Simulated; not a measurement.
**GaPt: single-point calculation**

- system: GaPt (8 atoms in the cell)
- method: DFT PBEsol, scalar-relativistic, plane waves, PAW, no spin polarisation

The structure derives from a Materials Project entry. Figures and captions count atoms from 1; the log counts them from 0 in places.

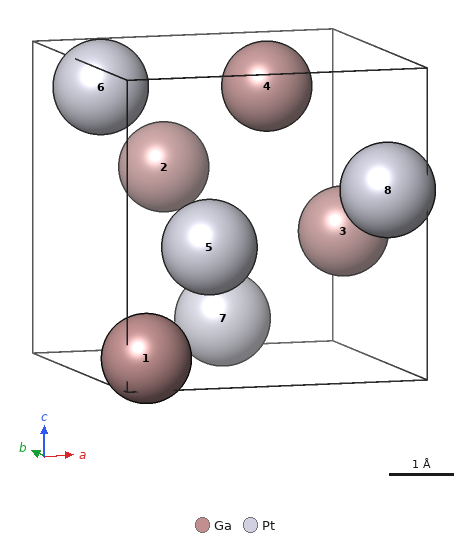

Figure 1. The structure (spheres-only view of the cell of the calculation, seen slightly off an axis; atoms are numbered from 1 in the order of the input).

## The input
```yaml
crystal:
  lattice:
    - [4.92186618, 0.0, 0.0]
    - [0.0, 4.92186618, 0.0]
    - [0.0, 0.0, 4.92186618]
  atoms:
    - { symbol: Ga, position: [0.0929779, 0.0929779, 0.0929779] }
    - { symbol: Ga, position: [0.4070221, 0.9070221, 0.5929779] }
    - { symbol: Ga, position: [0.9070221, 0.5929779, 0.4070221] }
    - { symbol: Ga, position: [0.5929779, 0.4070221, 0.9070221] }
    - { symbol: Pt, position: [0.39943358, 0.39943358, 0.39943358] }
    - { symbol: Pt, position: [0.10056642, 0.60056642, 0.89943358] }
    - { symbol: Pt, position: [0.60056642, 0.89943358, 0.10056642] }
    - { symbol: Pt, position: [0.89943358, 0.10056642, 0.60056642] }
basis:
  ecutwfc: 420
kpoints:
  mp_grid: { grid: [4, 4, 4] }
hamiltonian:
  xc: pbesol
scf:
  occupations: { method: gaussian, width: 0.1 }
output:
  forces: true
  stress: true
  eigenvalues: true
```

Run on 2 threads of AMD EPYC (Zen 5), 32 GiB of memory available, shared host.

Launched with:
```bash
dft run input.yaml --threads 2 --pin off --max-ram 5120MiB --backend cpu --events-out ev --progress --plain --runs-dir out
```

## Log
```
Engine: dft, x86_64-unknown-linux-gnu
Pseudopotentials: kind: paw
Pseudopotential: Ga, paw, valence charge 13, recommended cutoff 420 eV (normal), Ga.paw
Pseudopotential: Pt, paw, valence charge 18, recommended cutoff 420 eV (normal), Pt.paw
Functional definition: PBEsol
  exchange = pbesol_x
  correlation = pbesol_c
Crystal: 8 atoms, lattice volume = 119.231 Å³
Basis set: ecut = 420 eV, 2325 PW (Γ), exchange–correlation on 72×72×72 points (8 copies of the dense FFT grid, shifted against one another)
Bands: 75, of which v1, the nominal top of the filled ones, is band 62 counted from 1 (61 counted from 0)
Symmetry: 12 space group operations
Space group: P213 (ITA 198), of the structure as read, at distance tolerance 4.9e-5 Å
k-points: 11 of 64 (time reversal used)
Non-local potential: Ga, projectors of the file, l = 0: 2, l = 1: 2, l = 2: 3, l = 3: 1
Non-local potential: Pt, projectors of the file, l = 0: 3, l = 1: 2, l = 2: 2, l = 3: 1
PAW form: soft (Blöchl's): semilocal exchange-correlation on the pseudo side does not see the compensation charge
PAW frozen core: Ga, regenerated for the run's functional, and the local potential with it (the file was generated under x = pbe(κ = 0.804, μ = 0.2195149727645171), c = pbe(β = 0.06672455060314922))
PAW frozen core: Pt, regenerated for the run's functional, and the local potential with it (the file was generated under x = pbe(κ = 0.804, μ = 0.2195149727645171), c = pbe(β = 0.06672455060314922))
PAW one-centre angular grid: Ga, 590 points (default); XC on 64 Gauss nodes
PAW one-centre angular grid: Pt, 590 points (default); XC on 64 Gauss nodes
Initial density: superposition of atomic densities (neutral atoms: chi_scale 0, normalization atom), corrected by the library's trained network
Initial wavefunctions: pseudopotential atomic-orbital guess
Functional: x = pbesol(κ = 0.804, μ = 0.12345679012345678), c = pbesol(β = 0.046)
SCF iter   1: F=—  HF=-64513.466261 eV  |F-HF|=—  |Δ(HF+E_count)|=         —  Δρ=6.74e-3  dr2=3.86e-2  ethr=1.77e-3  ⟨swp⟩=5.4  Hψ=2756  notcnv=0  defer=12
preconditioner: auto → Resta (q_TF=auto, 2.746 Å⁻¹)  ε∞=6.8  [insulator: Δε(μ)=0.313 eV  Ē_g=13.587 eV  σ=0.100 eV  W_gap=0.75  n_scr=32 (ndim 8)  ℏωp=32.6 eV  f_vac=0.000  D(μ)=1.69/eV (n_scr^D=6)  ε∞_Penn≈6.8]
SCF iter   2: F=—  HF=-64513.462113 eV  |F-HF|=—  |Δ(HF+E_count)|=   4.15e-3  Δρ=3.17e-3  dr2=8.18e-3  ethr=3.11e-5  ⟨swp⟩=2.7  Hψ=1449  notcnv=0  defer=12
SCF iter   3: F=—  HF=-64513.460928 eV  |F-HF|=—  |Δ(HF+E_count)|=   1.18e-3  Δρ=9.76e-4  dr2=5.59e-4  ethr=6.59e-6  ⟨swp⟩=2.4  Hψ=1265  notcnv=0  defer=4
automatic band count: iteration 3 solves 72 bands in place of 75: the levels show a gap, and the empty bands left out lie too high to hold charge; the band table lists the bands solved (type scf.n_extra_bands for more)
SCF iter   4: F=—  HF=-64513.460669 eV  |F-HF|=—  |Δ(HF+E_count)|=   2.59e-4  Δρ=3.21e-4  dr2=8.80e-5  ethr=4.51e-7  ⟨swp⟩=2.0  Hψ=988  notcnv=0  defer=4
SCF iter   5: F=—  HF=-64513.460649 eV  |F-HF|=—  |Δ(HF+E_count)|=   2.02e-5  Δρ=6.39e-5  dr2=4.73e-6  ethr=7.09e-8  ⟨swp⟩=2.7  Hψ=1395  notcnv=0  defer=4
SCF iter   6: F=—  HF=-64513.460648 eV  |F-HF|=—  |Δ(HF+E_count)|=   8.18e-7  Δρ=1.25e-5  dr2=1.47e-7  ethr=3.82e-9  ⟨swp⟩=2.3  Hψ=1197  notcnv=0  defer=4
SCF iter   7: F=-64513.460648 eV  HF=-64513.460648 eV  |F-HF|=1.53e-9  |Δ(HF+E_count)|=   1.91e-8  Δρ=2.65e-6  dr2=6.21e-9  ethr=8.06e-11  ⟨swp⟩=6.6  Hψ=3097  notcnv=0
SCF 1 converged in 7 iterations: F = -64513.460648 eV  dr2 = 6.21e-9
  greatest PAW one-centre occupation: 1.000 electrons in one spin orbital (limit 2), on the Pt atom at site 6 (counted from 0), in its partial waves of l = 0
SCF converged after 7 iterations
Free energy (F): -64513.460648 eV
Harris-Foulkes:  -64513.460648 eV  (|F-HF|=1.53e-9)
Internal energy: -64513.452217 eV  (E = F + TS)
E sigma→0 (E₀):  -64513.456433 eV
Entropy (-TS):   -0.008431 eV (-1.054 meV/atom)
Fermi energy:    18.314611 eV
--- Per-component energies (eV) ---
  E_band       = -606.565800
  E_kinetic    = 3024.605178
  E_local      = -12664.551636  (includes V_loc(G=0)·N_el)
  E_nonlocal   = 2519.968897
  E_hartree    = 5391.595136
  E_xc         = -1319.453399
  E_vxc        = -1447.772963  (∫ρ·V_xc dr)
  E_paw        = -45071.060862  (= ΣΔE_a)
  E_vpaw       = -2822.003413  (= ΣTr[D̂ρ^β])
  E_aug_tail   = 0.000265  (compensation charges beyond the density's cutoff)
  E_ewald      = -16399.155632
  E_core_change = 4.599836  (= ΣΔE_core)
  E_smearing   = -0.008431  (= −TS)
  E_closure    = 0.000000  (closes the sum)
  Σ components = -64513.460648   (vs F -64513.460648, Δ=0.00e0)
--- Forces (eV/Å), atoms counted from 1 ---
  atom   1  Ga     0.01247762     0.01247762     0.01247762
  atom   2  Ga    -0.01247762    -0.01247762     0.01247762
  atom   3  Ga    -0.01247762     0.01247762    -0.01247762
  atom   4  Ga     0.01247762    -0.01247762    -0.01247762
  atom   5  Pt    -0.03860549    -0.03860549    -0.03860549
  atom   6  Pt     0.03860549     0.03860549    -0.03860549
  atom   7  Pt     0.03860549    -0.03860549     0.03860549
  atom   8  Pt    -0.03860549     0.03860549     0.03860549
  max |Σ_I F_I| component: 8.33e-17 eV/Å
--- Stress (GPa, compression-positive) ---
       -2.206781      -0.000000       0.000000
       -0.000000      -2.206781      -0.000000
        0.000000      -0.000000      -2.206781
  P = ⅓ Tr σ = -2.2068 GPa (-22.068 kbar)
--- Band table (eV; the first three rows and the last of 11) ---
  k-point 0: bands = ["-80.3305", "-80.3248", "-80.3248", "-80.3248", "-34.5957", "-34.5957", "-34.5957", "-34.5575", "-34.5575", "-34.5575", "-34.5401", "-34.5101", "-34.5101", "-34.4870", "-34.4870", "-34.4870", "3.2679", "3.2679", "3.2679", "3.2841", "3.2841", "3.2841", "3.3417", "3.3417", "3.3417", "3.3540", "3.3746", "3.3746", "3.4041", "3.4041", "3.4041", "3.4591", "3.4591", "3.4591", "3.4727", "3.4727", "6.4135", "10.7760", "10.7760", "10.7760", "12.9154", "12.9154", "12.9154", "13.5369", "13.5369", "13.5369", "13.6258", "14.1999", "14.1999", "14.1999", "14.2739", "14.2739", "15.3176", "15.3176", "15.3176", "16.3598", "16.3598", "16.7867", "16.7867", "16.7867", "18.0560", "18.0560", "18.0560", "21.4486", "21.4486", "21.4486", "22.6854", "22.6854", "22.8041", "23.1481", "23.1481", "23.1481"]
  k-point 1: bands = ["-80.3299", "-80.3263", "-80.3246", "-80.3241", "-34.6034", "-34.5986", "-34.5819", "-34.5698", "-34.5647", "-34.5456", "-34.5358", "-34.5080", "-34.5034", "-34.4922", "-34.4908", "-34.4873", "3.2500", "3.2600", "3.2732", "3.2798", "3.2866", "3.3115", "3.3219", "3.3404", "3.3560", "3.3620", "3.3659", "3.3809", "3.3908", "3.3962", "3.4084", "3.4338", "3.4482", "3.4574", "3.4875", "3.4898", "6.8625", "9.7737", "10.8869", "11.1559", "12.4222", "12.8684", "13.2462", "13.3093", "13.3822", "13.7615", "13.7821", "13.9874", "14.0207", "14.3076", "14.6113", "14.7651", "15.0528", "15.3532", "15.7812", "16.0713", "16.1721", "16.1774", "16.7474", "16.9250", "17.7578", "17.9102", "19.8675", "20.2669", "20.4807", "21.0368", "21.0868", "22.3099", "22.7143", "23.0316", "23.4606", "24.2861"]
  k-point 2: bands = ["-80.3283", "-80.3283", "-80.3242", "-80.3242", "-34.6033", "-34.6033", "-34.5745", "-34.5745", "-34.5597", "-34.5597", "-34.5141", "-34.5141", "-34.4961", "-34.4961", "-34.4930", "-34.4930", "3.2512", "3.2512", "3.2847", "3.2847", "3.2880", "3.2880", "3.3287", "3.3287", "3.3557", "3.3557", "3.3809", "3.3809", "3.3927", "3.3927", "3.4245", "3.4245", "3.4331", "3.4331", "3.5009", "3.5009", "8.1287", "8.1287", "11.1254", "11.1254", "12.4717", "12.4717", "13.4508", "13.4508", "13.6029", "13.6029", "13.8280", "13.8280", "14.3919", "14.3919", "14.9136", "14.9136", "15.1771", "15.1771", "15.7440", "15.7440", "16.0430", "16.0430", "16.8007", "16.8007", "17.5986", "17.5986", "19.5396", "19.5396", "20.2038", "20.2038", "22.5950", "22.5950", "23.6581", "23.6581", "23.7787", "23.7787"]
  k-point 10: bands = ["-80.3262", "-80.3262", "-80.3262", "-80.3262", "-34.5935", "-34.5935", "-34.5935", "-34.5935", "-34.5384", "-34.5384", "-34.5384", "-34.5384", "-34.4887", "-34.4887", "-34.4887", "-34.4887", "3.2751", "3.2751", "3.2751", "3.2751", "3.3037", "3.3037", "3.3037", "3.3037", "3.3494", "3.3494", "3.3494", "3.3494", "3.4292", "3.4292", "3.4292", "3.4292", "3.4441", "3.4441", "3.4441", "3.4441", "10.3713", "10.3713", "10.3713", "10.3713", "11.9489", "11.9489", "11.9489", "11.9489", "13.7559", "13.7559", "13.7559", "13.7559", "14.0592", "14.0592", "14.0592", "14.0592", "15.7633", "15.7633", "15.7633", "15.7633", "15.9984", "15.9984", "15.9984", "15.9984", "17.4157", "17.4157", "17.4157", "17.4157", "23.8107", "23.8107", "23.8107", "23.8107", "25.3059", "25.3059", "25.3059", "25.3059"]
```

## Summary

```json
{"quantity": "outcome", "value": "converged"}
{"quantity": "space group (tolerance 0.01 Å)", "value": "P2₁3 (198)"}
{"quantity": "electrons treated", "value": "124"}
{"quantity": "free energy", "value": "−64513.4606 eV"}
{"quantity": "Fermi energy", "value": "18.315 eV"}
{"quantity": "gap on the k-point mesh", "value": "none (metallic)"}
{"quantity": "pressure", "value": "−2.21 GPa"}
{"quantity": "largest force (length of the vector)", "value": "0.067 eV/Å"}
{"quantity": "wall time", "value": "1.4 s (CPU time 2.6 s)"}
{"quantity": "peak memory", "value": "0.49 GiB"}
```

## Notes

Spin–orbit coupling is left out, which matters for Pt.
